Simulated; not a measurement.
## N: single-point calculation

System: N (8 atoms in the cell).
Method: DFT PBEsol, scalar-relativistic, plane waves, PAW, no spin polarisation.

The structure derives from a Materials Project entry. Figures and captions count atoms from 1; the log counts them from 0 in places.

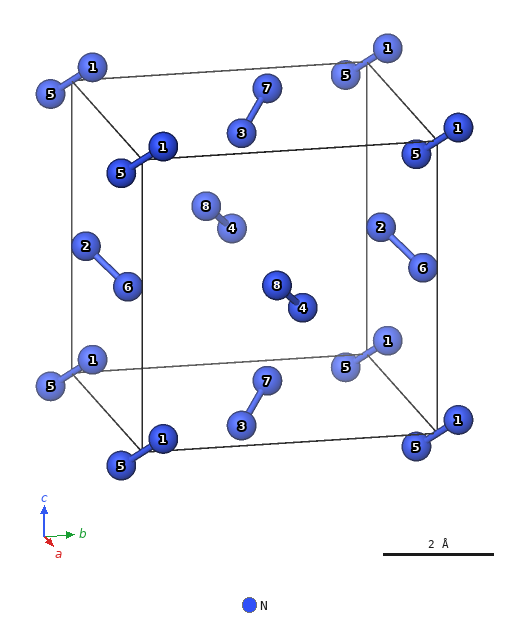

*The input geometry (ball-and-stick view of the cell of the calculation, seen slightly off an axis; atoms are numbered from 1 in the order of the input). An atom can appear more than once, as a periodic image.*

Near neighbours in the periodic cell (some may lie outside the picture): N has 1 N at 1.11 Å.

Input:
```yaml
crystal:
  lattice:
    - [5.56051766, 0.0, 0.0]
    - [0.0, 5.56051766, 0.0]
    - [0.0, 0.0, 5.56051766]
  atoms:
    - { symbol: "N", position: [0.05739733, 0.05739733, 0.05739733] }
    - { symbol: "N", position: [0.44260267, 0.94260267, 0.55739733] }
    - { symbol: "N", position: [0.55739733, 0.44260267, 0.94260267] }
    - { symbol: "N", position: [0.94260267, 0.55739733, 0.44260267] }
    - { symbol: "N", position: [0.94260267, 0.94260267, 0.94260267] }
    - { symbol: "N", position: [0.55739733, 0.05739733, 0.44260267] }
    - { symbol: "N", position: [0.44260267, 0.55739733, 0.05739733] }
    - { symbol: "N", position: [0.05739733, 0.44260267, 0.55739733] }
basis:
  ecutwfc: 420
  fft_grid_basis: typed
kpoints:
  mp_grid: { grid: [6, 6, 6] }
hamiltonian:
  xc: pbesol
  pseudopotentials: { kind: paw }
scf:
  occupations: { method: gaussian, width: 0.05 }
output:
  forces: true
  stress: true
  eigenvalues: true
  bader: true
  write_density: true
  volumetric_format: npy
```

Hardware: 2 threads of AMD EPYC (Zen 3), 189 GiB of memory available, shared host.

Run as:
```bash
dft run input.yaml --threads 2 --pin off --max-ram 4096MiB --backend cpu --events-out ev --progress --plain --runs-dir out
```

Output:
```
Engine: dft, x86_64-unknown-linux-gnu
Pseudopotentials: kind: paw
Pseudopotential: N, paw, valence charge 5, recommended cutoff 420 eV (normal), N.paw
Functional definition: PBEsol
  exchange = pbesol_x
  correlation = pbesol_c
Crystal: 8 atoms, lattice volume = 171.928 Å³
Basis set: ecut = 420 eV, 3407 PW (Γ), exchange–correlation on 80×80×80 points (8 copies of the dense FFT grid, shifted against one another)
Bands: 28, of which v1, the nominal top of the filled ones, is band 20 counted from 1 (19 counted from 0)
Symmetry: 24 space group operations
Space group: Pa-3 (ITA 205), of the structure as read, at distance tolerance 5.6e-5 Å
k-points: 24 of 216
Non-local potential: N, projectors of the file, l = 0: 2, l = 1: 2, l = 2: 1
PAW form: soft (Blöchl's): semilocal exchange-correlation on the pseudo side does not see the compensation charge
PAW frozen core: N, regenerated for the run's functional, and the local potential with it (the file was generated under x = pbe(κ = 0.804, μ = 0.2195149727645171), c = pbe(β = 0.06672455060314922))
PAW one-centre angular grid: N, 110 points (default); XC on 64 Gauss nodes
Initial density: superposition of atomic densities (neutral atoms: chi_scale 0, normalization atom), corrected by the library's trained network
Initial wavefunctions: pseudopotential atomic-orbital guess
Functional: x = pbesol(κ = 0.804, μ = 0.12345679012345678), c = pbesol(β = 0.046)
SCF iter   1: F=—  HF=-3027.774231 eV  |F-HF|=—  |Δ(HF+E_count)|=         —  Δρ=6.11e-3  dr2=5.68e-2  ethr=1.77e-3  ⟨swp⟩=5.3  Hψ=2908  notcnv=0
preconditioner: auto → Resta (q_TF=auto, 2.140 Å⁻¹)  ε∞=2.9  [insulator: Δε(μ)=7.190 eV  Ē_g=12.919 eV  σ=0.050 eV  W_gap=1.00  n_scr=26 (ndim 8)  ℏωp=17.9 eV  f_vac=0.245  D(μ)=0.00/eV (n_scr^D=0)  ε∞_Penn≈2.9]
SCF iter   2: F=—  HF=-3027.774083 eV  |F-HF|=—  |Δ(HF+E_count)|=   1.47e-4  Δρ=2.05e-3  dr2=7.17e-3  ethr=1.42e-4  ⟨swp⟩=3.0  Hψ=1433  notcnv=0  defer=40
SCF iter   3: F=—  HF=-3027.776492 eV  |F-HF|=—  |Δ(HF+E_count)|=   2.41e-3  Δρ=5.29e-4  dr2=3.30e-4  ethr=1.79e-5  ⟨swp⟩=2.0  Hψ=1156  notcnv=0  defer=40
SCF iter   4: F=—  HF=-3027.777284 eV  |F-HF|=—  |Δ(HF+E_count)|=   7.92e-4  Δρ=7.87e-5  dr2=1.14e-5  ethr=8.25e-7  ⟨swp⟩=2.0  Hψ=1000  notcnv=0  defer=40
SCF iter   5: F=—  HF=-3027.777352 eV  |F-HF|=—  |Δ(HF+E_count)|=   6.84e-5  Δρ=2.14e-5  dr2=6.77e-7  ethr=2.85e-8  ⟨swp⟩=2.0  Hψ=1016  notcnv=0  defer=40
SCF iter   6: F=-3027.777357 eV  HF=-3027.777357 eV  |F-HF|=4.26e-8  |Δ(HF+E_count)|=   4.87e-6  Δρ=3.17e-6  dr2=1.54e-8  ethr=2.50e-10  ⟨swp⟩=8.2  Hψ=3201  notcnv=0
SCF 1 converged in 6 iterations: F = -3027.777357 eV  dr2 = 1.54e-8
  greatest PAW one-centre occupation: 0.855 electrons in one spin orbital (limit 2), on the N atom at site 7 (counted from 0), in its partial waves of l = 0
SCF converged after 6 iterations
Free energy (F): -3027.777357 eV
Harris-Foulkes:  -3027.777357 eV  (|F-HF|=4.26e-8)
Internal energy: -3027.777357 eV  (E = F + TS)
E sigma→0 (E₀):  -3027.777357 eV
Fermi energy:    -1.704387 eV
--- Per-component energies (eV) ---
  E_band       = -412.635814
  E_kinetic    = 999.320436
  E_local      = -2907.527229  (includes V_loc(G=0)·N_el)
  E_nonlocal   = 384.746778
  E_hartree    = 920.836265
  E_xc         = -453.342011
  E_vxc        = -576.376041  (∫ρ·V_xc dr)
  E_paw        = -980.266477  (= ΣΔE_a)
  E_vpaw       = -154.475445  (= ΣTr[D̂ρ^β])
  E_aug_tail   = 0.000686  (compensation charges beyond the density's cutoff)
  E_ewald      = -991.770596
  E_core_change = 0.224791  (= ΣΔE_core)
  E_smearing   = -0.000000  (= −TS)
  E_closure    = 0.000000  (closes the sum)
  Σ components = -3027.777357   (vs F -3027.777357, Δ=0.00e0)
--- Forces (eV/Å), atoms counted from 1 ---
  atom   1  N     -0.50535706    -0.50535706    -0.50535706
  atom   2  N      0.50535706     0.50535706    -0.50535706
  atom   3  N     -0.50535706     0.50535706     0.50535706
  atom   4  N      0.50535706    -0.50535706     0.50535706
  atom   5  N      0.50535706     0.50535706     0.50535706
  atom   6  N     -0.50535706    -0.50535706     0.50535706
  atom   7  N      0.50535706    -0.50535706    -0.50535706
  atom   8  N     -0.50535706     0.50535706    -0.50535706
  max |Σ_I F_I| component: 3.33e-16 eV/Å
--- Stress (GPa, compression-positive) ---
       -0.710416      -0.000000       0.000000
       -0.000000      -0.710416       0.000000
        0.000000       0.000000      -0.710416
  P = ⅓ Tr σ = -0.7104 GPa (-7.104 kbar)
--- Band table (eV; the first three rows and the last of 24) ---
  k-point 0: bands = ["-23.4222", "-23.3538", "-23.3538", "-23.3538", "-8.9012", "-8.9012", "-8.9012", "-8.7030", "-7.0794", "-7.0794", "-7.0794", "-6.8747", "-6.8747", "-6.6808", "-6.6808", "-6.6808", "-6.3003", "-5.3537", "-5.3537", "-5.3537", "1.9150", "1.9150", "1.9150", "2.8118", "2.8118", "2.8118", "3.1160", "3.1160"]
  k-point 1: bands = ["-23.4176", "-23.3582", "-23.3536", "-23.3536", "-8.8971", "-8.8958", "-8.8870", "-8.7154", "-7.0960", "-7.0761", "-7.0731", "-6.8955", "-6.8657", "-6.7877", "-6.7023", "-6.6971", "-6.1375", "-5.3822", "-5.3461", "-5.3456", "1.9701", "1.9758", "2.0047", "2.7851", "2.7924", "2.8343", "3.0546", "3.0979"]
  k-point 2: bands = ["-23.4050", "-23.3708", "-23.3535", "-23.3535", "-8.8882", "-8.8860", "-8.8490", "-8.7499", "-7.1287", "-7.0982", "-7.0510", "-6.9481", "-6.8660", "-6.8386", "-6.7598", "-6.7403", "-5.8746", "-5.4750", "-5.3314", "-5.3308", "2.0995", "2.1133", "2.2460", "2.7158", "2.7329", "2.8628", "2.8928", "3.0453"]
  k-point 23: bands = ["-23.3703", "-23.3703", "-23.3703", "-23.3703", "-8.9005", "-8.9005", "-8.9005", "-8.9005", "-7.0657", "-7.0657", "-7.0657", "-7.0657", "-6.6773", "-6.6773", "-6.6773", "-6.6773", "-5.5747", "-5.5747", "-5.5747", "-5.5747", "2.5619", "2.5619", "2.5619", "2.5619", "2.7672", "2.7672", "2.7672", "2.7672"]
--- Bader charges: 8 sites ---
  site symbol  charge [e]  shift [e]
     0      N      0.0000     0.0000
     1      N      0.0000     0.0000
     2      N      0.0000     0.0000
     3      N      0.0000     0.0000
     4      N      0.0000     0.0000
     5      N      0.0000     0.0000
     6      N      0.0000     0.0000
     7      N      0.0000     0.0000
  estimated error of the sums over rays = 2.2e-5 e
```

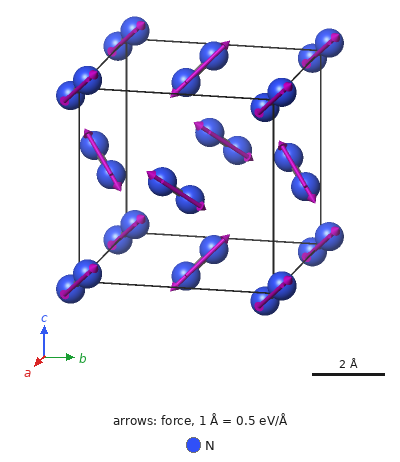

*Forces on the atoms as pink arrows (ball-and-stick view of the cell of the calculation, seen slightly off an axis; atoms are numbered from 1 in the order of the input).*

The largest act on all 8 N atoms (0.88 eV/Å). The geometry is not a stationary point of this energy.

Results in brief:

| quantity | value |
| --- | --- |
| outcome | converged |
| space group (tolerance 0.01 Å) | Pa-3 (205) |
| electrons treated | 40 |
| free energy | −3027.7774 eV |
| Fermi energy | −1.704 eV |
| gap on the k-point mesh | 7.24 eV |
| pressure | −0.71 GPa |
| largest force (length of the vector) | 0.875 eV/Å |
| wall time | 83 s (CPU time 2.7 min) |
| peak memory | 0.44 GiB |
